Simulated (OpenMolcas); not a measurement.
# BNH3ClO (SMILES NB(O)Cl), step by step, part 3 of 3

OpenMolcas 26.06.

## 6. The energy along one coordinate at MC-PDFT[tPBE](2,2)/ANO-R1 (sfX2C, RICD fitting) (run 5)

step5.inp reads:

```
* BClH3NO MC-PDFT
>>> COPY $CurrDir/step2.RasOrb $Project.RasOrb
>>> ForEach K in (1, 2, 3, 4, 5, 6, 7, 8, 9)

&GATEWAY
  Coord=$CurrDir/point$K.xyz
  Basis=ANO-R1
  Group=NoSym
  RICD

&SEWARD

&RASSCF
  FileOrb=$Project.RasOrb
  Spin=1
  Nactel=2 0 0
  Inactive=19
  Ras2=2
  OrbListing=Nothing
  OrbAppear=Compact

&MCPDFT
  KSDFT=T:PBE
>>> EndDo
```

Started as:

```console
export MOLCAS_MEM=1860
pymolcas step5.inp > step5.log
```

Output:

```text
--- Start Module: gateway ---

                                              &GATEWAY

                       available to each process: 1.9 GB of memory, 1 thread

++    Symmetry information:
      ---------------------

                    Character Table for C1

                             E
                    a        1  x, y, xy, Rz, z, xz, Ry, yz, Rx, I
--

++    Basis set information:
      ----------------------

      Basis set label: N.ANO-R...3S2P1D.

      Electronic valence basis set:
      ------------------
      Associated Effective Charge   7.000000 au
      Associated Actual Charge      7.000000 au
      Nuclear Model: Finite nucleus - Gaussian distribution
        Gaussian exponent, Xi/bohr**(-2):  6.28656E+08

      Shell  nPrim  nBasis  Cartesian Spherical Contaminant
         s      13       3        X
         p       8       2        X
         d       4       1                 X

      Basis set label: B.ANO-R...3S2P1D.

      Electronic valence basis set:
      ------------------
      Associated Effective Charge   5.000000 au
      Associated Actual Charge      5.000000 au
      Nuclear Model: Finite nucleus - Gaussian distribution
        Gaussian exponent, Xi/bohr**(-2):  7.11787E+08

      Shell  nPrim  nBasis  Cartesian Spherical Contaminant
         s      12       3        X
         p       7       2        X
         d       3       1                 X

      Basis set label: O.ANO-R...3S2P1D.

      Electronic valence basis set:
      ------------------
      Associated Effective Charge   8.000000 au
      Associated Actual Charge      8.000000 au
      Nuclear Model: Finite nucleus - Gaussian distribution
        Gaussian exponent, Xi/bohr**(-2):  5.86314E+08

      Shell  nPrim  nBasis  Cartesian Spherical Contaminant
         s      13       3        X
         p       8       2        X
         d       4       1                 X

      Basis set label: CL.ANO-R...4S3P1D.

      Electronic valence basis set:
      ------------------
      Associated Effective Charge  17.000000 au
      Associated Actual Charge     17.000000 au
      Nuclear Model: Finite nucleus - Gaussian distribution
        Gaussian exponent, Xi/bohr**(-2):  3.84638E+08

      Shell  nPrim  nBasis  Cartesian Spherical Contaminant
         s      17       4        X
         p      11       3        X
         d       7       1                 X

      Basis set label: H.ANO-R...2S1P.

      Electronic valence basis set:
      ------------------
      Associated Effective Charge   1.000000 au
      Associated Actual Charge      1.000000 au
      Nuclear Model: Finite nucleus - Gaussian distribution
        Gaussian exponent, Xi/bohr**(-2):  2.12482E+09

      Shell  nPrim  nBasis  Cartesian Spherical Contaminant
         s       7       2        X
         p       4       1        X
--

++    Molecular structure info:
      -------------------------

                    ************************************************
                    **** Cartesian Coordinates / bohr, angstrom ****
                    ************************************************

     Center  Label                x              y              z                     x              y              z
        1      N1              -0.873210       1.606173      -0.040213             -0.462083       0.849950      -0.021280
        2      B2               0.115084      -0.544430      -0.157414              0.060900      -0.288100      -0.083300
        3      O3               2.073030      -1.176543       1.384035              1.097000      -0.622600       0.732400
        4      CL4             -1.077144      -2.791314      -2.381811             -0.570000      -1.477100      -1.260400
        5      H5              -2.317150       2.137375      -1.145136             -1.226183       1.131050      -0.605980
        6      H6              -0.257538       2.920477       1.183951             -0.136283       1.545450       0.626520
        7      H7               2.666026      -2.867470       1.117773              1.410800      -1.517400       0.591500

                    ***************************************
                    *    InterNuclear Distances / bohr    *
                    ***************************************

               1 N1            2 B2            3 O3            4 CL4           5 H5            6 H6
    1 N1       0.000000
    2 B2       2.369716        0.000000
    3 O3       4.295617        2.570833        0.000000
    4 CL4      4.986237        3.379029        5.168431        0.000000
    5 H5       1.894200        3.752790        6.054126        5.230579        0.000000
    6 H6       1.898691        3.734125        4.717749        6.783139        3.206229        0.000000
    7 H7       5.820705        3.678304        1.811567        5.124861        7.416284        6.484747

               7 H7
    7 H7       0.000000

                    *******************************************
                    *    InterNuclear Distances / angstrom    *
                    *******************************************

               1 N1            2 B2            3 O3            4 CL4           5 H5            6 H6
    1 N1       0.000000
    2 B2       1.254000        0.000000
    3 O3       2.273143        1.360426        0.000000
    4 CL4      2.638603        1.788105        2.735016        0.000000
    5 H5       1.002367        1.985891        3.203705        2.767903        0.000000
    6 H6       1.004744        1.976014        2.496525        3.589483        1.696663        0.000000
    7 H7       3.080184        1.946475        0.958640        2.711960        3.924529        3.431580

[... 160 lines left out ...]
      Convergence after  9 iterations
[... 12 lines left out ...]
      conf/sym  11     Coeff  Weight
[... 14 lines left out ...]
      RASSCF energy for state  1                   -616.95469340
[... 42 lines left out ...]
      Dipole Moment (debye):
[... 108 lines left out ...]
      Wave function energy weight                0.00
[... 287 lines left out ...]
      Nuclear repulsion energy =  144.73816789
[... 89 lines left out ...]
      printout of CI-coefficients larger than  0.05 for root  1
[... 9 lines left out ...]
      *                                                    Final results                                                     *
[... 19 lines left out ...]
::    RASSCF root number  1 Total energy:   -616.98061776
[... 83 lines left out ...]
      Spin density orbitals for root   1 are written to the SPDORB.1 file
[... 117 lines left out ...]
      Total MCPDFT energy for state   1                                  -618.15126151
[... 304 lines left out ...]
      Convergence after  9 iterations
[... 12 lines left out ...]
      conf/sym  11     Coeff  Weight
[... 14 lines left out ...]
      RASSCF energy for state  1                   -616.97132690
[... 42 lines left out ...]
      Dipole Moment (debye):
[... 109 lines left out ...]
      Wave function energy weight                0.00
[... 276 lines left out ...]
      Nuclear repulsion energy =  137.22230337
[... 89 lines left out ...]
      printout of CI-coefficients larger than  0.05 for root  1
[... 9 lines left out ...]
      *                                                    Final results                                                     *
[... 19 lines left out ...]
::    RASSCF root number  1 Total energy:   -616.93088668
[... 83 lines left out ...]
      Spin density orbitals for root   1 are written to the SPDORB.1 file
[... 117 lines left out ...]
      Total MCPDFT energy for state   1                                  -618.10068591
[... 293 lines left out ...]
      Convergence after 10 iterations
[... 12 lines left out ...]
      conf/sym  11     Coeff  Weight
[... 14 lines left out ...]
      RASSCF energy for state  1                   -616.86782053
[... 42 lines left out ...]
      Dipole Moment (debye):
[... 108 lines left out ...]
      Wave function energy weight                0.00
[... 276 lines left out ...]
      Nuclear repulsion energy =  127.58535073
[... 89 lines left out ...]
      printout of CI-coefficients larger than  0.05 for root  1
[... 9 lines left out ...]
      *                                                    Final results                                                     *
[... 19 lines left out ...]
::    RASSCF root number  1 Total energy:   -616.80331955
[... 82 lines left out ...]
      Spin density orbitals for root   1 are written to the SPDORB.1 file
[... 117 lines left out ...]
      Total MCPDFT energy for state   1                                  -617.96684322
[... 293 lines left out ...]
      Convergence after 11 iterations
[... 12 lines left out ...]
      conf/sym  11     Coeff  Weight
[... 14 lines left out ...]
      RASSCF energy for state  1                   -616.75641909
[... 42 lines left out ...]
      Dipole Moment (debye):
[... 108 lines left out ...]
      Wave function energy weight                0.00
[... 276 lines left out ...]
      Nuclear repulsion energy =  117.98323825
[... 89 lines left out ...]
      printout of CI-coefficients larger than  0.05 for root  1
[... 9 lines left out ...]
      *                                                    Final results                                                     *
[... 19 lines left out ...]
::    RASSCF root number  1 Total energy:   -616.78264113
[... 82 lines left out ...]
      Spin density orbitals for root   1 are written to the SPDORB.1 file
[... 117 lines left out ...]
      Total MCPDFT energy for state   1                                  -617.91493714
[... 293 lines left out ...]
      Convergence after  9 iterations
[... 12 lines left out ...]
      conf/sym  11     Coeff  Weight
[... 14 lines left out ...]
      RASSCF energy for state  1                   -616.78544384
[... 42 lines left out ...]
      Dipole Moment (debye):
[... 14 lines left out ...]
++    LoProp analysis:
      ----------------

++    Static properties:
      ------------------

      LoProp Charges per center

                   N1       B2       O3       CL4      H5       H6       H7
      Nuclear      7.0000   5.0000   8.0000  17.0000   1.0000   1.0000   1.0000
      Electronic  -7.6937  -4.8017  -8.5320 -17.1007  -0.6513  -0.6526  -0.5680

      Total       -0.6937   0.1983  -0.5320  -0.1007   0.3487   0.3474   0.4320
--

      Natural Bond Order analysis for root number:  1

++    Natural Bond Order analysis
      ---------------------------
      Based on LoProp computed density
      -------------------------------------------------------------------------------------
      Atom A       Atom B       Bond Order
      -------------------------------------------------------------------------------------
      NBO located      0.998 non-bonded electrons on atom N1
      NBO located      0.995 non-bonded electrons on atom B2
      NBO located      0.999 non-bonded electrons on atom O3
      NBO located      0.999 non-bonded electrons on atom CL4
      NBO located      1.000 non-bonded electrons on atom CL4
      NBO located      1.000 non-bonded electrons on atom CL4
      NBO located      1.000 non-bonded electrons on atom CL4
      NBO located      1.000 non-bonded electrons on atom CL4
      The remaining   14.012 electrons are to be considered as diffuse
--

--

      Average orbitals are written to the RASORB file
      Natural orbitals for root   1 are written to the RASORB.1 file
      Spin density orbitals for root   1 are written to the SPDORB.1 file

--- Stop Module: rasscf /rc=_RC_ALL_IS_WELL_ ---
--- Module rasscf spent 1 second ---

--- Start Module: mcpdft ---

                                              &MCPDFT

                       available to each process: 1.9 GB of memory, 1 thread

 ###############################################################################
 ###    WARNING: Deprecation warning: KSDF should be replaced                ###
 ###    with FUNC keyword                                                    ###
 ###############################################################################

++    Wave function specifications:
      -----------------------------

      Number of closed shell electrons          38
      Number of electrons in active shells       2
      Max number of holes in RAS1 space          0
      Max nr of electrons in RAS3 space          0
      Number of inactive orbitals               19
      Number of active orbitals                  2
      Number of secondary orbitals              54
      Spin quantum number                      0.0
      State symmetry                             1
      Number of CSFs                             3
      Number of RASSCF root(s) available         1
--

++    Orbital specifications:
      -----------------------

      Symmetry species                           1
                                                 a
      Frozen orbitals                            0
      Inactive orbitals                         19
      Active orbitals                            2
      RAS1 orbitals                              0
      RAS2 orbitals                              2
      RAS3 orbitals                              0
      Secondary orbitals                        54
      Deleted orbitals                           0
      Number of basis functions                 75
--

++    MCPDFT specifications:
      ----------------------

      Cholesky decomposition                     On
      Type of calculation                        MC-PDFT
      On-Top Functional                          T:PBE
      Exchange scaling factor                    1.00
      Correlation scaling factor                 1.00
      Wave function energy weight                0.00
--

      Numerical integration parameters
      --------------------------------
      Radial quadrature type:                         MHL
      Size of radial grid:                            75
      Lebedev angular grid:                           29
      Angular grid pruned with the crowding factor:  3.00E+00
                                 and fading factor:  6.00E+00
      Screening threshold for integral computation:   1.00E-11
      Radial quadrature accuracy:                     1.00E-25
      Maximum batch size:                             128
      AO values are stored on disk

++    DFT functional specifications:
      ------------------------------
      Using Libxc version: 6.2.2
      Please cite the following reference:
      S. Lehtola, C. Steigemann, M. J.T. Oliveira, and M. A.L. Marques.,  SoftwareX 7, 1–5 (2018) doi:10.1016/j.softx.2017.11.002

      * Perdew, Burke & Ernzerhof
        - J. P. Perdew, K. Burke, and M. Ernzerhof.,  Phys. Rev. Lett. 77, 3865 (1996) doi:10.1103/PhysRevLett.77.3865
        - J. P. Perdew, K. Burke, and M. Ernzerhof.,  Phys. Rev. Lett. 78, 1396 (1997) doi:10.1103/PhysRevLett.78.1396
      * Perdew, Burke & Ernzerhof
        - J. P. Perdew, K. Burke, and M. Ernzerhof.,  Phys. Rev. Lett. 77, 3865 (1996) doi:10.1103/PhysRevLett.77.3865
        - J. P. Perdew, K. Burke, and M. Ernzerhof.,  Phys. Rev. Lett. 78, 1396 (1997) doi:10.1103/PhysRevLett.78.1396
--
   File JOBOLD not found -- use JOBIPH.
      The MO-coefficients are taken from the file:
      JOBIPH
 Reference MC-SCF energies taken from JOBIPH

++    MC-PDFT RESULTS, STATE 0001
      ---------------------------

      MCSCF reference energy                                             -616.78544384

      Integrated total density:                                                 40.000
      Integrated alpha density before functional transformation:                20.000
      Integrated  beta density before functional transformation:                20.000
      Integrated alpha density  after functional transformation:                20.995
      Integrated  beta density  after functional transformation:                19.005
      Integrated alpha tau     before functional transformation:                 0.000
      Integrated  beta tau     before functional transformation:                 0.000
      Integrated alpha tau      after functional transformation:                 0.000
      Integrated  beta tau      after functional transformation:                 0.000
      NOTE:
      Densities after transformation are intermediate quantities
      and should not be interpreted as real spin densities

      Exchange energy scaling factor                                          1.000000
      Correlation energy scaling factor                                       1.000000

      Integrated alpha exchange energy                                      -24.139385
      Integrated beta  exchange energy                                      -23.187661
      Integrated  correlation   energy                                       -1.386530

      Nuclear Repulsion energy                                            112.54771957
      CASSCF contribution energy                                         -569.20349509
      On-top energy                                                       -48.71357592

      Total MCPDFT energy for state   1                                  -617.91707101
--

::    MCPDFT root number  1 Total energy:   -617.91707101

--- Stop Module: mcpdft /rc=_RC_ALL_IS_WELL_ ---
--- Module mcpdft spent 1 second ---

>>> END FOREACH

.##################.
.# Happy landing! #.
.##################.

    Timing: Wall=59.09 User=52.13 System=6.79
```

It took 60 s on 1 thread of Arm Neoverse V1, shared host; peak memory 0.084 GiB.

The scan, from its lowest point:

```csv
B2–N1 (Å),energy (kJ/mol)
1.254,64.9
1.393,0.0
1.532,25.5
1.741,132.8
2.020,302.4
2.368,484.2
2.786,635.9
3.343,620.5
4.179,614.9
```

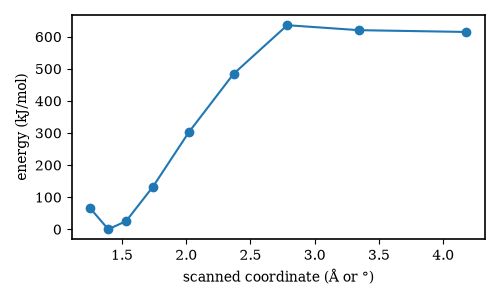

Energy along the scan.

Past 2.79 Å the energy drops again. On a bond that is being broken this is more likely a change to another orbital solution than a real barrier; the points needn't lie on one state.

## 7. Results

This closing draws on all 3 parts.

```
                                                   quantity          value
                             run 1, HF/ANO-R0: total energy  -616.38575 Eh
                            run 1, HF/ANO-R0: dipole moment         1.08 D
                              run 1, HF/ANO-R0: HOMO energy      -11.24 eV
                              run 1, HF/ANO-R0: LUMO energy        5.59 eV
                            run 1, HF/ANO-R0: HOMO–LUMO gap       16.83 eV
                    run 2, CASSCF(2,2)/ANO-R1: total energy  -616.98062 Eh
  run 2, CASSCF(2,2)/ANO-R1: dipole moment (CASSCF density)         1.08 D
       run 3, CASPT2(2,2)/ANO-R1: lowest energy of the scan  -617.55798 Eh
    run 4, SC-NEVPT2(2,2)/ANO-R1: lowest energy of the scan  -617.55406 Eh
run 5, MC-PDFT[tPBE](2,2)/ANO-R1: lowest energy of the scan  -618.15126 Eh
```
